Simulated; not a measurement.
## Run report: Ge8N, single-point calculation

Ge8N (defect cell, 9 atoms in the cell), computed with DFT PBE, scalar-relativistic, plane waves, PAW, PAW set soft_1, no spin polarisation.

The structure derives from an entry of the Crystallography Open Database. Figures and captions count atoms from 1; the log counts them from 0 in places.

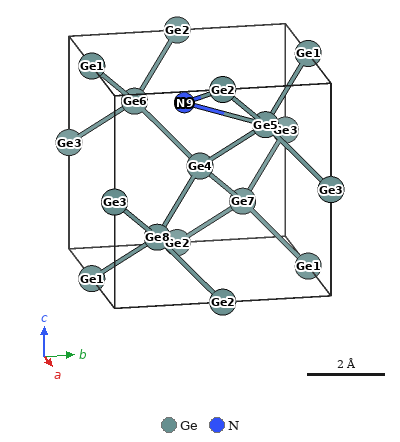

Figure 1. The structure as given in the input (ball-and-stick view of the cell of the calculation, seen slightly off an axis; atoms are numbered from 1 in the order of the input).

Input file:
```yaml
crystal:
  lattice:
    - [5.7615827908, 0.0, 0.0]
    - [0.0, -5.7615827908, 0.0]
    - [0.0, 0.0, -5.7615827908]
  atoms:
    - { symbol: Ge, position: [0.5, 0.0, 0.0] }
    - { symbol: Ge, position: [0.0, 0.5, 0.0] }
    - { symbol: Ge, position: [0.0, 0.0, 0.5] }
    - { symbol: Ge, position: [0.5, 0.5, 0.5] }
    - { symbol: Ge, position: [0.75, 0.75, 0.75] }
    - { symbol: Ge, position: [0.25, 0.25, 0.75] }
    - { symbol: Ge, position: [0.25, 0.75, 0.25] }
    - { symbol: Ge, position: [0.75, 0.25, 0.25] }
    - { symbol: "N", position: [0.75, 0.375, 0.875] }
basis:
  ecutwfc: 420
kpoints:
  mp_grid: { grid: [6, 6, 6] }
hamiltonian:
  xc: pbe
  pseudopotentials: { kind: paw, paw: { folder: soft_1 } }
scf:
  occupations: { method: gaussian, width: 0.15 }
output:
  forces: true
  stress: true
  eigenvalues: true
  write_density: true
  write_potential: true
  elf: true
  volumetric_format: npy
```

Run on 4 threads of Arm Neoverse V1, 24 GiB of memory available, shared host.

Launch command:
```bash
dft run input.yaml --threads 4 --pin off --max-ram 8192MiB --backend cpu --events-out ev --progress --plain --runs-dir out
```

The program's output:
```
Engine: dft, aarch64-unknown-linux-gnu
Pseudopotentials: kind: paw
Pseudopotential: Ge, paw, valence charge 14, recommended cutoff 420 eV (normal), [file]
Pseudopotential: N, paw, valence charge 5, recommended cutoff 420 eV (normal), [file]
Functional definition: PBE
  parameter kappa = 0.804
  parameter beta = 0.06672455060314922
  exchange = pbe_x(kappa = kappa, mu = beta*pi^2/3)
  correlation = pbe_c(beta = beta)
Crystal: 9 atoms, lattice volume = 191.261 Å³
Basis set: ecut = 420 eV, 3743 PW (Γ), exchange–correlation on 80×80×80 points (8 copies of the dense FFT grid, shifted against one another)
Bands: 71, of which v1, the nominal top of the filled ones, is band 59 counted from 1 (58 counted from 0)
Symmetry: 2 space group operations
Space group: Cm (ITA 8), of the structure as read, at distance tolerance 5.8e-5 Å
k-points: 68 of 216 (time reversal used)
Non-local potential: Ge, projectors of the file, l = 0: 2, l = 1: 2, l = 2: 3, l = 3: 1
Non-local potential: N, projectors of the file, l = 0: 2, l = 1: 2, l = 2: 1
PAW form: soft (Blöchl's): semilocal exchange-correlation on the pseudo side does not see the compensation charge
PAW one-centre angular grid: Ge, 590 points (default); XC on 64 Gauss nodes
PAW one-centre angular grid: N, 110 points (default); XC on 64 Gauss nodes
Initial density: superposition of atomic densities (chi_scale 0.1, normalization cell, long waves kept (reshape's long-wave potential 0.20 eV rms))
Initial wavefunctions: pseudopotential atomic-orbital guess
Functional: x = pbe(κ = 0.804, μ = 0.2195149727645171), c = pbe(β = 0.06672455060314922)
SCF iter   1: F=—  HF=-34740.195796 eV  |F-HF|=—  |Δ(HF+E_count)|=         —  Δρ=3.56e-2  dr2=2.65e0  ethr=3.10e-3  ⟨swp⟩=6.2  Hψ=17370  notcnv=0
preconditioner: auto → Kerker (q_TF=auto, 2.514 Å⁻¹)  [metal: Δε(μ)=0.001 eV  Ē_g=21.871 eV  σ=0.150 eV  W_gap=0.00  n_scr=56 (ndim 8)  ℏωp=29.0 eV  f_vac=0.002  D(μ)=3.83/eV (n_scr^D=26)]
SCF iter   2: F=—  HF=-34740.034584 eV  |F-HF|=—  |Δ(HF+E_count)|=   1.61e-1  Δρ=2.25e-2  dr2=1.27e0  ethr=2.27e-3  ⟨swp⟩=1.6  Hψ=5655  notcnv=0  defer=50
SCF iter   3: F=—  HF=-34739.827146 eV  |F-HF|=—  |Δ(HF+E_count)|=   2.07e-1  Δρ=4.36e-3  dr2=6.40e-2  ethr=1.09e-3  ⟨swp⟩=2.1  Hψ=5544  notcnv=0  defer=58
SCF iter   4: F=—  HF=-34739.838717 eV  |F-HF|=—  |Δ(HF+E_count)|=   1.16e-2  Δρ=2.46e-3  dr2=1.19e-2  ethr=5.47e-5  ⟨swp⟩=2.0  Hψ=8437  notcnv=0  defer=135
SCF iter   5: F=—  HF=-34739.831951 eV  |F-HF|=—  |Δ(HF+E_count)|=   6.77e-3  Δρ=1.04e-3  dr2=2.53e-3  ethr=1.02e-5  ⟨swp⟩=2.0  Hψ=8192  notcnv=0  defer=135
SCF iter   6: F=—  HF=-34739.834478 eV  |F-HF|=—  |Δ(HF+E_count)|=   2.53e-3  Δρ=2.83e-4  dr2=2.23e-4  ethr=2.17e-6  ⟨swp⟩=2.0  Hψ=5748  notcnv=0  defer=135
SCF iter   7: F=—  HF=-34739.834716 eV  |F-HF|=—  |Δ(HF+E_count)|=   2.38e-4  Δρ=8.49e-5  dr2=3.56e-5  ethr=1.90e-7  ⟨swp⟩=2.0  Hψ=8480  notcnv=0  defer=135
SCF iter   8: F=—  HF=-34739.834928 eV  |F-HF|=—  |Δ(HF+E_count)|=   2.13e-4  Δρ=6.22e-5  dr2=1.32e-5  ethr=3.05e-8  ⟨swp⟩=2.0  Hψ=8727  notcnv=0  defer=351
SCF iter   9: F=—  HF=-34739.834922 eV  |F-HF|=—  |Δ(HF+E_count)|=   6.85e-6  Δρ=2.59e-5  dr2=2.87e-6  ethr=1.13e-8  ⟨swp⟩=2.0  Hψ=8475  notcnv=0  defer=351
SCF iter  10: F=—  HF=-34739.834922 eV  |F-HF|=—  |Δ(HF+E_count)|=   5.64e-7  Δρ=9.38e-6  dr2=3.89e-7  ethr=2.46e-9  ⟨swp⟩=2.0  Hψ=5685  notcnv=0  defer=351
SCF iter  11: F=-34739.834922 eV  HF=-34739.834922 eV  |F-HF|=3.10e-8  |Δ(HF+E_count)|=   1.60e-7  Δρ=3.68e-6  dr2=6.19e-8  ethr=8.55e-11  ⟨swp⟩=14.4  Hψ=33971  notcnv=0
SCF 1 converged in 11 iterations: F = -34739.834922 eV  dr2 = 6.19e-8
  greatest PAW one-centre occupation: 0.998 electrons in one spin orbital (limit 2), on the Ge atom at site 1 (counted from 0), in its partial waves of l = 2
```

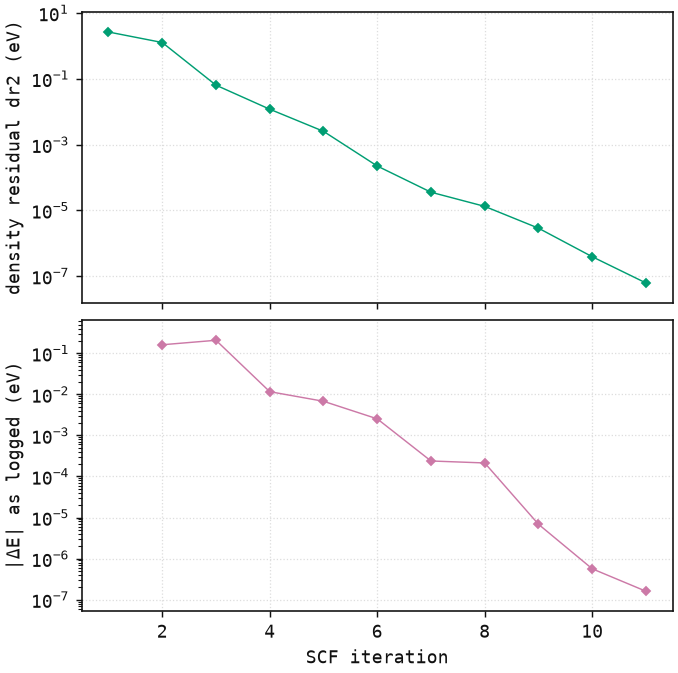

Figure 2. Convergence of the self-consistent field: density residual dr2 and size of the energy change against the SCF iteration. The residual falls at every step.

```
SCF converged after 11 iterations
Free energy (F): -34739.834922 eV
Harris-Foulkes:  -34739.834922 eV  (|F-HF|=3.10e-8)
Internal energy: -34739.789266 eV  (E = F + TS)
E sigma→0 (E₀):  -34739.812094 eV
Entropy (-TS):   -0.045657 eV (-5.073 meV/atom)
Fermi energy:    8.166498 eV
--- Per-component energies (eV) ---
  E_band       = -1227.715735
  E_kinetic    = 865.179240
  E_local      = -18332.300654  (includes V_loc(G=0)·N_el)
  E_nonlocal   = 1772.441034
  E_hartree    = 8699.039336
  E_xc         = -631.658510
  E_vxc        = -594.331199  (∫ρ·V_xc dr)
  E_paw        = -16225.913238  (= ΣΔE_a)
  E_vpaw       = -2336.784787  (= ΣTr[D̂ρ^β])
  E_aug_tail   = 0.000978  (compensation charges beyond the density's cutoff)
  E_ewald      = -10886.577452
  E_smearing   = -0.045657  (= −TS)
  E_closure    = -0.000000  (closes the sum)
  Σ components = -34739.834922   (vs F -34739.834922, Δ=0.00e0)
--- Forces (eV/Å), atoms counted from 1 ---
  atom   1  Ge    -0.02256182     0.02118415     0.22503953
  atom   2  Ge     3.22248766    -0.46144624    -0.46144624
  atom   3  Ge     0.37838695     0.01927560     0.01927560
  atom   4  Ge    -0.02256182     0.22503953     0.02118415
  atom   5  Ge    -0.89389133    -0.13915401     0.17696593
  atom   6  Ge     0.62215218     0.02663037     0.02663037
  atom   7  Ge     0.01697907    -0.22268934    -0.22268934
  atom   8  Ge    -0.89389133     0.17696593    -0.13915401
  atom   9  N     -2.40708933     0.35418336     0.35418336
  max |Σ_I F_I| component: 1.06e-5 eV/Å
--- Stress (GPa, compression-positive) ---
        7.391337      -0.892421      -0.892421
       -0.892420       2.473704      -0.533113
       -0.892420      -0.533113       2.473704
  P = ⅓ Tr σ = 4.1129 GPa (41.129 kbar)
--- Band table (eV; the first three rows and the last of 68) ---
  k-point 0: bands = ["-16.8521", "-16.8326", "-16.7990", "-16.7283", "-16.7131", "-16.6887", "-16.6596", "-16.6406", "-16.6350", "-16.6298", "-16.6243", "-16.6161", "-16.5944", "-16.5894", "-16.5699", "-16.5043", "-16.4996", "-16.4621", "-16.4470", "-16.4407", "-16.4320", "-16.4246", "-16.3913", "-16.3877", "-16.3872", "-16.3757", "-16.3643", "-16.3615", "-16.3421", "-16.3330", "-16.3301", "-16.3236", "-16.3229", "-16.2655", "-16.2574", "-16.2405", "-16.2231", "-16.2204", "-16.2016", "-16.1791", "-7.4109", "-3.3688", "-1.1134", "-0.8584", "-0.4823", "-0.4719", "-0.4668", "0.7012", "3.7848", "4.1206", "4.4400", "5.1880", "5.3331", "5.5139", "6.4631", "7.1859", "7.3167", "7.8595", "8.2677", "8.6371", "8.6812", "8.9938", "8.9999", "9.5217", "9.7833", "10.5128", "11.2565", "11.7987", "12.0216", "13.6454", "15.3688"]
  k-point 1: bands = ["-16.8523", "-16.8331", "-16.7991", "-16.7289", "-16.7147", "-16.6845", "-16.6598", "-16.6424", "-16.6373", "-16.6297", "-16.6223", "-16.6152", "-16.5916", "-16.5894", "-16.5716", "-16.5051", "-16.4988", "-16.4598", "-16.4506", "-16.4395", "-16.4273", "-16.4226", "-16.3920", "-16.3901", "-16.3854", "-16.3771", "-16.3675", "-16.3635", "-16.3425", "-16.3344", "-16.3304", "-16.3250", "-16.3197", "-16.2664", "-16.2616", "-16.2358", "-16.2228", "-16.2198", "-16.2007", "-16.1795", "-7.3960", "-3.3539", "-1.5342", "-0.8823", "-0.6703", "-0.4532", "0.2383", "0.7926", "3.7623", "4.0644", "4.3925", "5.1407", "5.2235", "5.4619", "6.0799", "6.8374", "7.1245", "7.5136", "8.1011", "8.9530", "9.2749", "9.4358", "9.5380", "9.7483", "10.1661", "10.8157", "11.4552", "11.8296", "12.0014", "13.8335", "15.7598"]
  k-point 2: bands = ["-16.8529", "-16.8340", "-16.7992", "-16.7301", "-16.7171", "-16.6757", "-16.6609", "-16.6473", "-16.6393", "-16.6292", "-16.6207", "-16.6129", "-16.5911", "-16.5854", "-16.5740", "-16.5066", "-16.4975", "-16.4579", "-16.4509", "-16.4377", "-16.4231", "-16.4146", "-16.3957", "-16.3929", "-16.3866", "-16.3784", "-16.3719", "-16.3667", "-16.3480", "-16.3350", "-16.3287", "-16.3266", "-16.3159", "-16.2731", "-16.2626", "-16.2300", "-16.2222", "-16.2185", "-16.1988", "-16.1805", "-7.3656", "-3.3260", "-2.0162", "-0.8413", "-0.6377", "-0.4180", "0.2562", "1.7383", "3.5322", "3.8902", "4.3345", "4.8231", "5.0648", "5.3884", "5.6515", "6.4012", "6.6612", "7.4076", "7.9221", "9.2382", "9.7471", "10.2480", "10.4605", "10.8297", "10.9909", "11.1413", "11.9229", "12.4419", "12.5578", "14.2164", "14.5090"]
  k-point 67: bands = ["-16.8511", "-16.8318", "-16.7988", "-16.7285", "-16.7154", "-16.6867", "-16.6545", "-16.6448", "-16.6401", "-16.6238", "-16.6230", "-16.6216", "-16.5899", "-16.5820", "-16.5809", "-16.5029", "-16.4965", "-16.4691", "-16.4539", "-16.4353", "-16.4295", "-16.4277", "-16.3947", "-16.3866", "-16.3773", "-16.3743", "-16.3697", "-16.3494", "-16.3489", "-16.3393", "-16.3320", "-16.3183", "-16.3114", "-16.2676", "-16.2651", "-16.2347", "-16.2230", "-16.2201", "-16.2036", "-16.1865", "-7.2675", "-2.5175", "-2.2490", "-2.2110", "-1.4492", "0.6072", "0.6152", "0.7109", "2.7817", "4.3513", "4.4012", "5.6534", "6.7036", "6.8552", "6.8670", "6.9436", "6.9569", "7.4274", "7.7942", "8.1541", "8.7987", "9.2226", "9.2380", "9.8302", "11.8367", "11.8682", "11.9022", "11.9237", "12.0740", "12.9255", "13.7766"]
```

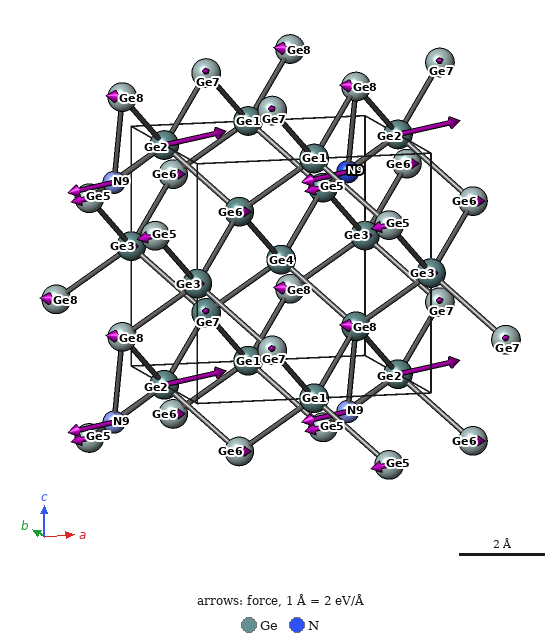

Figure 3. Forces on the atoms as pink arrows (ball-and-stick view of the cell of the calculation, seen slightly off an axis; neighbours outside the cell are drawn fainter; atoms are numbered from 1 in the order of the input); the smallest are left out. The largest act on Ge2 (3.29 eV/Å); N9 (2.46 eV/Å). The geometry is not a stationary point of this energy.

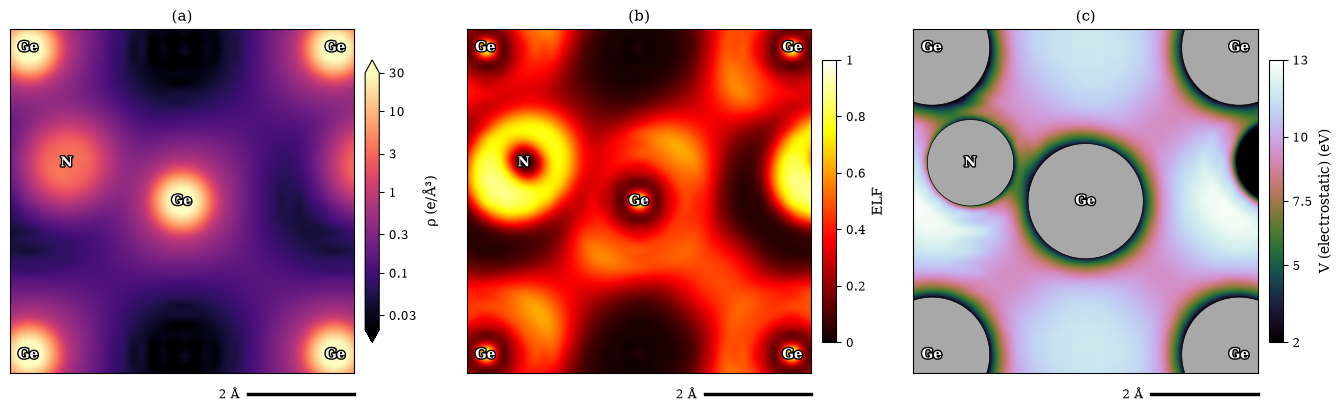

Figure 4. (a) valence pseudo-density; (b) ELF; (c) electrostatic potential (local pseudopotential plus Hartree) felt by an electron on the (100) plane of the calculation cell. Grey discs, where drawn, cover atomic cores. Away from the nuclei the density in this plane falls to 0.009 e/Å³ at its lowest. The strong features right at Ge lie inside the PAW spheres (semicore, d or f shells) and say nothing about bonding. Outside the cores the potential energy rises away from the atoms and is highest about 1.3 Å from the nearest atoms; outside the discs it spans about 11 eV, and its zero is arbitrary. Core electrons are frozen (PAW), so the fields are smoothed inside the atomic spheres.

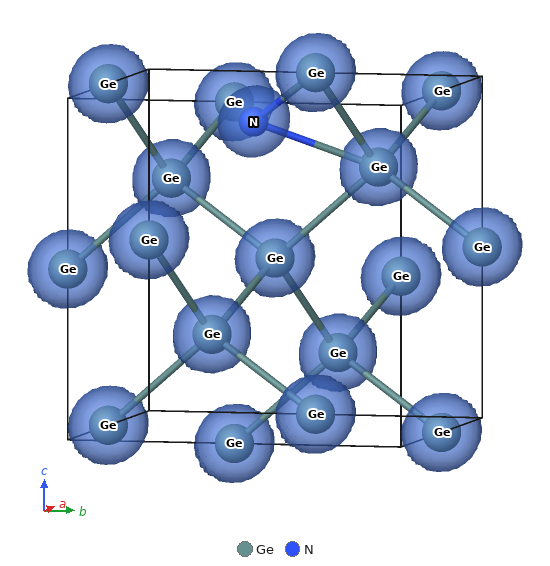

Figure 5. Isosurface of the valence electron density at 1.5 e/Å³ (blue), seen at an oblique angle. Sticks mark near contacts. The outline is the calculation cell. At this value the density breaks into separate islands; it holds about 65 % of the electrons treated as valence (semicore included). It is pinched off along the Ge–N (1.76 Å) and Ge–Ge (2.49 Å) contacts. On the grid the lowest density along these lines, outside the cores, is 1.1 e/Å³ (Ge–N, 1.76 Å) and 0.47 e/Å³ (Ge–Ge, 2.49 Å).

Summary:

| quantity | value |
| --- | --- |
| outcome | converged |
| electrons treated | 117 |
| free energy | −34739.8349 eV |
| Fermi energy | 8.166 eV |
| gap on the k-point mesh | none (metallic) |
| pressure | 4.11 GPa |
| largest force (length of the vector) | 3.288 eV/Å |
| wall time | 45 s (CPU time 2.9 min) |
| peak memory | 0.93 GiB |

The cell holds an odd number of electrons but the run has no spin polarisation, so it comes out as a metal.
